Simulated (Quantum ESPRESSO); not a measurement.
# Monolayer T-HfS2: surface electronic structure, part 2 of 6

How far below the vacuum do the levels of monolayer T-HfS2 lie, and where along the normal do they sit?

Quantum ESPRESSO 7.5; DFT, PBEsol, plane waves, ultrasoft GBRV pseudopotentials, scalar-relativistic (the session's first sound run).

So far: The structure; Relaxing the atoms.

### Step 3. Self-consistent run

The self-consistent run comes first.

Contents of scf.in:

```
&control
  calculation = 'scf'
  prefix = 'pes'
  outdir = './tmp'
  pseudo_dir = './pp'
  tprnfor = .true.
/
&system
  ibrav = 0
  nat = 3
  ntyp = 2
  ecutwfc = 40.0
  ecutrho = 200.0
  occupations = 'smearing'
  nbnd = 20
  smearing = 'fd'
  degauss = 0.00147
/
&electrons
  conv_thr = 1.8e-08
  mixing_beta = 0.3
  electron_maxstep = 120
  mixing_mode = 'local-TF'
/
ATOMIC_SPECIES
S 32.0600 s_pbesol_v1.4.uspp.F.UPF
Hf 178.4900 hf_pbesol_v1.uspp.F.UPF
CELL_PARAMETERS angstrom
 3.639663910 0.000000000 0.000000000
 -1.819831950 3.152039930 0.000000000
 0.000000000 0.000000000 17.858804400
ATOMIC_POSITIONS crystal
S 0.333333330 0.666666670 0.579537570
Hf 0.000000000 0.000000000 0.500000000
S 0.666666670 0.333333330 0.420462430
K_POINTS automatic
12 12 1 0 0 0
```

Launch:

```
$ OMP_NUM_THREADS=1 mpirun -n 4 pw.x -nk 4 -in scf.in > scf.out
```

What it wrote:

```text
[banner, memory and clock lines left out]
Program PWSCF v.7.5 starts

          URL

     Message from routine setup:
     using ibrav=0 with symmetry is DISCOURAGED, use correct ibrav instead

     G-vector sticks info

     bravais-lattice index     =            0
     lattice parameter (alat)  =       6.8780  a.u.
     unit-cell volume          =    1382.6173 (a.u.)^3
     number of atoms/cell      =            3
     number of atomic types    =            2
     number of electrons       =        24.00
     number of Kohn-Sham states=           20
     kinetic-energy cutoff     =      40.0000  Ry
     charge density cutoff     =     200.0000  Ry
     scf convergence threshold =      1.8E-08
     mixing beta               =       0.3000
     number of iterations used =            8  local-TF  mixing
     Exchange-correlation= SLA  PW   PSX  PSC
                           (   1   4  10   8   0   0   0)

     celldm(1)=   6.877968  celldm(2)=   0.000000  celldm(3)=   0.000000
     celldm(4)=   0.000000  celldm(5)=   0.000000  celldm(6)=   0.000000

     crystal axes: (cart. coord. in units of alat)
               a(1) = (   1.000000   0.000000   0.000000 )
               a(2) = (  -0.500000   0.866025   0.000000 )
               a(3) = (   0.000000   0.000000   4.906718 )

     reciprocal axes: (cart. coord. in units 2 pi/alat)
               b(1) = (  1.000000  0.577351 -0.000000 )
               b(2) = (  0.000000  1.154701  0.000000 )
               b(3) = (  0.000000 -0.000000  0.203802 )

     PseudoPot. # 1 for S  read from file:
     ./pp/s_pbesol_v1.4.uspp.F.UPF
     Pseudo is Ultrasoft + core correction, Zval =  6.0
     Generated by new atomic code, or converted to UPF format
     Using radial grid of  907 points,  6 beta functions with:
                l(1) =   0
                l(2) =   0
                l(3) =   1
                l(4) =   1
                l(5) =   2
                l(6) =   2
     Q(r) pseudized with  8 coefficients,  rinner =    1.300   1.300   1.300
                                                       1.300   1.300

     PseudoPot. # 2 for Hf read from file:
     ./pp/hf_pbesol_v1.uspp.F.UPF
     Pseudo is Ultrasoft + core correction, Zval = 12.0
     Generated by new atomic code, or converted to UPF format
     Using radial grid of  921 points,  8 beta functions with:
                l(1) =   0
                l(2) =   0
                l(3) =   0
                l(4) =   1
                l(5) =   1
                l(6) =   2
                l(7) =   2
                l(8) =   3
     Q(r) pseudized with  6 coefficients,  rinner =    1.200   1.200   1.200
                                                       1.200   1.200   1.200
                                                       1.200

     atomic species   valence    mass     pseudopotential
     S                 6.00    32.06000     S ( 1.00)
     Hf               12.00   178.49000     Hf( 1.00)

     12 Sym. Ops., with inversion, found

   Cartesian axes

     site n.     atom                  positions (alat units)
         1        S      tau(   1) = (  -0.0000000   0.5773500   2.8436274  )
         2        Hf     tau(   2) = (   0.0000000   0.0000000   2.4533590  )
         3        S      tau(   3) = (   0.5000000   0.2886750   2.0630906  )

     number of k points=    19  Fermi-Dirac smearing, width (Ry)=  0.0015
                       cart. coord. in units 2pi/alat
        k(    1) = (   0.0000000   0.0000000   0.0000000), wk =   0.0138889
        k(    2) = (   0.0000000   0.0962251   0.0000000), wk =   0.0833333
        k(    3) = (   0.0000000   0.1924502   0.0000000), wk =   0.0833333
        k(    4) = (   0.0000000   0.2886753   0.0000000), wk =   0.0833333
        k(    5) = (   0.0000000   0.3849004   0.0000000), wk =   0.0833333
        k(    6) = (   0.0000000   0.4811254   0.0000000), wk =   0.0833333
        k(    7) = (   0.0000000  -0.5773505   0.0000000), wk =   0.0416667
        k(    8) = (   0.0833333   0.1443376   0.0000000), wk =   0.0833333
        k(    9) = (   0.0833333   0.2405627   0.0000000), wk =   0.1666667
        k(   10) = (   0.0833333   0.3367878   0.0000000), wk =   0.1666667
        k(   11) = (   0.0833333   0.4330129   0.0000000), wk =   0.1666667
        k(   12) = (   0.0833333   0.5292380   0.0000000), wk =   0.1666667
        k(   13) = (   0.1666667   0.2886753   0.0000000), wk =   0.0833333
        k(   14) = (   0.1666667   0.3849004   0.0000000), wk =   0.1666667
        k(   15) = (   0.1666667   0.4811254   0.0000000), wk =   0.1666667
        k(   16) = (   0.1666667   0.5773505   0.0000000), wk =   0.0833333
        k(   17) = (   0.2500000   0.4330129   0.0000000), wk =   0.0833333
        k(   18) = (   0.2500000   0.5292380   0.0000000), wk =   0.1666667
        k(   19) = (   0.3333333   0.5773505   0.0000000), wk =   0.0277778

     Dense  grid:    66079 G-vectors     FFT dimensions: (  32,  32, 160)

     Smooth grid:    47145 G-vectors     FFT dimensions: (  27,  27, 135)

     Check: negative core charge=   -0.000015

     Initial potential from superposition of free atoms

     starting charge      21.9999, renormalised to      24.0000

     negative rho (up, down):  1.134E-01 0.000E+00
     Starting wfcs are   21 randomized atomic wfcs

     per-process dynamical memory:    59.6 Mb

     Self-consistent Calculation

     iteration #  1     ecut=    40.00 Ry     beta= 0.30
     Davidson diagonalization with overlap
     ethr =  1.00E-02,  avg # of iterations =  7.7

     negative rho (up, down):  1.063E-01 0.000E+00

     total energy              =    -207.24387542 Ry
     estimated scf accuracy    <       1.07613298 Ry

     iteration #  2     ecut=    40.00 Ry     beta= 0.30
     Davidson diagonalization with overlap
     ethr =  4.48E-03,  avg # of iterations =  1.0

     negative rho (up, down):  8.298E-02 0.000E+00

     total energy              =    -206.69796840 Ry
     estimated scf accuracy    <       0.74253056 Ry

     iteration #  3     ecut=    40.00 Ry     beta= 0.30
     Davidson diagonalization with overlap
     ethr =  3.09E-03,  avg # of iterations =  2.3

     negative rho (up, down):  8.830E-02 0.000E+00

     total energy              =    -206.91221461 Ry
     estimated scf accuracy    <       0.08696330 Ry

     iteration #  4     ecut=    40.00 Ry     beta= 0.30
     Davidson diagonalization with overlap
     ethr =  3.62E-04,  avg # of iterations =  6.3

     negative rho (up, down):  9.174E-02 0.000E+00

     total energy              =    -206.92422279 Ry
     estimated scf accuracy    <       0.03519301 Ry

[...]
Davidson diagonalization with overlap
     ethr =  6.74E-06,  avg # of iterations =  6.3

     negative rho (up, down):  1.116E-01 0.000E+00

     total energy              =    -206.90599016 Ry
     estimated scf accuracy    <       0.00110532 Ry

     iteration #  8     ecut=    40.00 Ry     beta= 0.30
     Davidson diagonalization with overlap
     ethr =  4.61E-06,  avg # of iterations =  2.7

     negative rho (up, down):  1.113E-01 0.000E+00

     total energy              =    -206.90630501 Ry
     estimated scf accuracy    <       0.00003961 Ry

     iteration #  9     ecut=    40.00 Ry     beta= 0.30
     Davidson diagonalization with overlap
     ethr =  1.65E-07,  avg # of iterations =  3.9

     negative rho (up, down):  1.112E-01 0.000E+00

     total energy              =    -206.90631222 Ry
     estimated scf accuracy    <       0.00011961 Ry

     iteration # 10     ecut=    40.00 Ry     beta= 0.30
     Davidson diagonalization with overlap
     ethr =  1.65E-07,  avg # of iterations =  1.1

     negative rho (up, down):  1.113E-01 0.000E+00

     total energy              =    -206.90626832 Ry
     estimated scf accuracy    <       0.00010556 Ry

     iteration # 11     ecut=    40.00 Ry     beta= 0.30
     Davidson diagonalization with overlap
     ethr =  1.65E-07,  avg # of iterations =  2.2

     negative rho (up, down):  1.111E-01 0.000E+00

     total energy              =    -206.90627033 Ry
     estimated scf accuracy    <       0.00001863 Ry

     iteration # 12     ecut=    40.00 Ry     beta= 0.30
     Davidson diagonalization with overlap
     ethr =  7.76E-08,  avg # of iterations =  2.0

     negative rho (up, down):  1.107E-01 0.000E+00

     total energy              =    -206.90627282 Ry
     estimated scf accuracy    <       0.00000352 Ry

     iteration # 13     ecut=    40.00 Ry     beta= 0.30
     Davidson diagonalization with overlap
     ethr =  1.47E-08,  avg # of iterations =  1.1

     negative rho (up, down):  1.107E-01 0.000E+00

     total energy              =    -206.90627045 Ry
     estimated scf accuracy    <       0.00000505 Ry

     iteration # 14     ecut=    40.00 Ry     beta= 0.30
     Davidson diagonalization with overlap
     ethr =  1.47E-08,  avg # of iterations =  2.0

     negative rho (up, down):  1.107E-01 0.000E+00

     total energy              =    -206.90627123 Ry
     estimated scf accuracy    <       0.00000014 Ry

     iteration # 15     ecut=    40.00 Ry     beta= 0.30
     Davidson diagonalization with overlap
     ethr =  5.88E-10,  avg # of iterations =  4.0

     negative rho (up, down):  1.107E-01 0.000E+00

     total energy              =    -206.90627127 Ry
     estimated scf accuracy    <       0.00000014 Ry

     iteration # 16     ecut=    40.00 Ry     beta= 0.30
     Davidson diagonalization with overlap
     ethr =  5.88E-10,  avg # of iterations =  2.1

     negative rho (up, down):  1.107E-01 0.000E+00

     End of self-consistent calculation

          k = 0.0000 0.0000 0.0000 (  5803 PWs)   bands (ev):

   -63.8322 -32.5125 -32.3977 -32.3977 -14.8538 -13.3692  -6.0565  -4.7107
    -4.7107  -2.8412  -2.0092  -2.0092   0.0225   0.0225   0.8529   3.0627
     3.6433   3.7771   3.8621   3.8621

          k = 0.0000 0.0962 0.0000 (  5846 PWs)   bands (ev):

   -63.8318 -32.5099 -32.4112 -32.4008 -14.7718 -13.3775  -5.9688  -4.8774
    -4.6658  -2.6730  -2.5242  -2.2152   0.0581   0.2825   1.0173   3.2122
     3.3242   3.7975   3.8062   3.9635

          k = 0.0000 0.1925 0.0000 (  5874 PWs)   bands (ev):

   -63.8306 -32.5030 -32.4474 -32.4090 -14.5410 -13.3995  -5.7362  -5.1736
    -4.5537  -3.5303  -2.6046  -2.4253  -0.0829   0.8140   1.3821   2.9150
     3.6416   3.7402   4.1771   4.4926

          k = 0.0000 0.2887 0.0000 (  5884 PWs)   bands (ev):

   -63.8290 -32.4984 -32.4912 -32.4200 -14.2110 -13.4218  -5.6304  -5.2716
    -4.4394  -4.4013  -2.9250  -2.4654  -0.3334   1.3277   1.7309   3.0516
     3.8168   4.1912   4.6763   5.1605

          k = 0.0000 0.3849 0.0000 (  5922 PWs)   bands (ev):

   -63.8274 -32.5450 -32.4835 -32.4311 -13.8867 -13.4026  -6.0618  -5.2284
    -4.4973  -4.3971  -3.0776  -2.8109  -0.5430   1.7187   1.9913   3.7270
     4.0439   4.5257   4.9955   5.6288

          k = 0.0000 0.4811 0.0000 (  5918 PWs)   bands (ev):

   -63.8263 -32.5798 -32.4765 -32.4391 -13.7266 -13.2787  -6.5898  -5.1279
    -4.4217  -4.2692  -3.1604  -3.0985  -0.6630   1.9850   2.1038   4.1733
     4.2792   4.7231   4.9503   5.8976

          k = 0.0000-0.5774 0.0000 (  5926 PWs)   bands (ev):

   -63.8259 -32.5925 -32.4740 -32.4421 -13.6996 -13.1923  -6.8028  -5.0215
    -4.4413  -4.2551  -3.2476  -3.0902  -0.7029   2.0882   2.0946   4.2399
     4.3764   4.4994   5.5042   6.3409

          k = 0.0833 0.1443 0.0000 (  5843 PWs)   bands (ev):

   -63.8310 -32.5052 -32.4353 -32.4069 -14.6151 -13.3929  -5.8046  -5.0953
    -4.6002  -3.1853  -2.6040  -2.4645   0.3014   0.3185   1.3333   3.0498
     3.4399   3.6590   4.0632   4.3695

          k = 0.0833 0.2406 0.0000 (  5886 PWs)   bands (ev):

[...]
3.4378   3.9988   4.5317   4.9719

          k = 0.0833 0.3368 0.0000 (  5896 PWs)   bands (ev):

[...]
3.7480   4.6087   5.0770   5.5819

          k = 0.0833 0.4330 0.0000 (  5944 PWs)   bands (ev):

[...]
4.4265   4.8028   5.4777   5.4961

          k = 0.0833 0.5292 0.0000 (  5921 PWs)   bands (ev):

[...]
4.5788   4.8202   5.3403   6.4659

          k = 0.1667 0.2887 0.0000 (  5891 PWs)   bands (ev):

[...]
3.6032   4.5153   5.0796   5.5415

          k = 0.1667 0.3849 0.0000 (  5931 PWs)   bands (ev):

[...]
4.3215   5.1879   5.5771   5.9921

          k = 0.1667 0.4811 0.0000 (  5918 PWs)   bands (ev):

[...]
4.8509   5.2261   5.7884   6.1365

          k = 0.1667 0.5774 0.0000 (  5899 PWs)   bands (ev):

   -63.8255 -32.5756 -32.4731 -32.4719 -13.5686 -13.2436  -6.4779  -5.2813
    -4.4320  -4.2149  -3.8575  -3.3322   0.1128   1.8075   1.9297   3.6947
     4.6603   5.3880   5.6645   7.0025

          k = 0.2500 0.4330 0.0000 (  5937 PWs)   bands (ev):

   -63.8259 -32.5552 -32.4816 -32.4728 -13.4771 -13.4391  -6.0107  -5.4546
    -4.7137  -4.1032  -4.0796  -3.1487   0.6168   1.1528   2.0410   3.3565
     4.8147   5.8182   5.9026   6.1797

          k = 0.2500 0.5292 0.0000 (  5910 PWs)   bands (ev):

   -63.8253 -32.5566 -32.5003 -32.4706 -13.4480 -13.3183  -6.1002  -5.4256
    -4.9945  -4.0430  -3.8934  -3.4603   0.5762   1.4988   1.8993   3.5773
     4.5459   5.9086   6.2268   6.7825

          k = 0.3333 0.5774 0.0000 (  5907 PWs)   bands (ev):

   -63.8251 -32.5324 -32.5324 -32.4695 -13.3566 -13.3566  -5.7873  -5.4708
    -5.4708  -3.8158  -3.8158  -3.7475   0.7016   1.6665   1.6665   3.9706
     3.9706   6.0319   7.1939   7.1953

     the Fermi energy is    -1.5332 ev

!    total energy              =    -206.90627131 Ry
     estimated scf accuracy    <          8.6E-09 Ry
     smearing contrib. (-TS)   =      -0.00000000 Ry
     internal energy E=F+TS    =    -206.90627131 Ry

     The total energy is F=E-TS. E is the sum of the following terms:
     one-electron contribution =    -627.21189230 Ry
     hartree contribution      =     313.42136813 Ry
     xc contribution           =     -92.00548645 Ry
     ewald contribution        =     198.88973932 Ry

     convergence has been achieved in  16 iterations

     negative rho (up, down):  1.107E-01 0.000E+00

     Forces acting on atoms (cartesian axes, Ry/au):

     atom    1 type  1   force =     0.00000000    0.00000000    0.00146638
     atom    2 type  2   force =     0.00000000    0.00000000    0.00000000
     atom    3 type  1   force =     0.00000000    0.00000000   -0.00146638

     Total force =     0.002074     Total SCF correction =     0.000116

     XML data file, charge density, pseudopotentials, collected wavefunctions

                                        0.00s GPU  (     327 calls)
```

It took 24 s on 4 MPI ranks of Arm Neoverse V2, shared host; 97 s of CPU time.

This step gave:

| Property | Result |
| --- | --- |
| free energy | -2815.1032 eV |
| Fermi energy | -1.533 eV |
| gap on the k-mesh | 1.306 eV |

### Step 4. Planar potential and vacuum level

pp.x writes the bare plus Hartree potential and average.x takes its planar mean, whose flat part in the vacuum is the vacuum level.

Contents of pp.in:

```
&inputpp
  prefix = 'pes'
  outdir = './tmp'
  filplot = 'v.dat'
  plot_num = 11
/
```

Contents of average.in:

```
1
v.dat
1.0
400
3
3.779
```

Launch:

```
$ OMP_NUM_THREADS=1 pp.x -in pp.in > pp.out
$ OMP_NUM_THREADS=1 average.x < average.in > average.out
```

What it wrote:

```text
[banner, memory and clock lines left out]
Program POST-PROC v.7.5 starts

          URL

     ./tmp/pes.save/

     IMPORTANT: XC functional enforced from input :
     Exchange-correlation= PBESOL
                           (   1   4  10   8   0   0   0)
     Any further DFT definition will be discarded
     Please, verify this is what you really want

     G-vector sticks info

     Check: negative core charge=   -0.000015

     negative rho (up, down):  1.107E-01 0.000E+00

     Calling punch_plot, plot_num =  11
     Writing data to file  v.dat
     Message from routine chdens:
     namelist plot not found or invalid, exiting
```

Elapsed: 2.1 s, on 1 MPI rank.

Numbers from this step:

| Item | Value |
| --- | --- |
| ionisation potential, upper face | 6.430 eV |
| upper vacuum level less the lowest empty level (Kohn–Sham affinity) | 5.124 eV |
| ionisation potential, lower face | 6.430 eV |

From the valence-band maximum. Table of planar mean, electrostatic potential by z:

| z (Å) | planar mean, electrostatic potential (eV) |
| --- | --- |
| 0 | 6.43 |
| 1 | 6.43 |
| 2 | 6.43 |
| 3 | 6.43 |
| 4 | 6.43 |
| 5 | 6.41 |
| 6 | 6.09 |
| 7 | -1.26 |
| 8 | -6.49 |
| 9 | -4.61 |
| 10 | -7.79 |
| 11 | 1.34 |
| 12 | 6.22 |
| 13 | 6.42 |
| 14 | 6.43 |
| 15 | 6.43 |
| 16 | 6.43 |
| 17 | 6.43 |

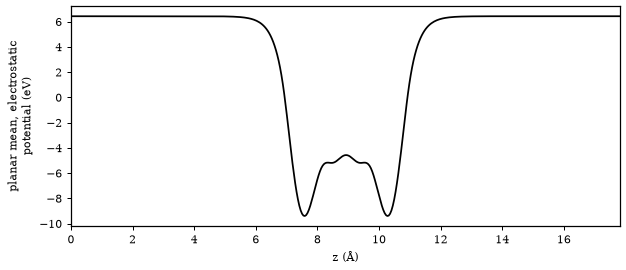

Planar mean, electrostatic potential against z.

[end of part 2 of 6]

[Logs are printed without paths, hosts, clocks, repeated set-up lines and the standing remarks that a program may print on its own settings, such as how far it seeks lower states.]

[Hosts, paths, dates, database ids (printed as entryN), source tags and the programs' standing remarks are cut or masked in the printed files.]

[Maps of the electrostatic potential energy from the unnamed code leave out the sawtooth potential of an applied field or a dipole correction, so their vacuum need not be flat; work functions include it.]
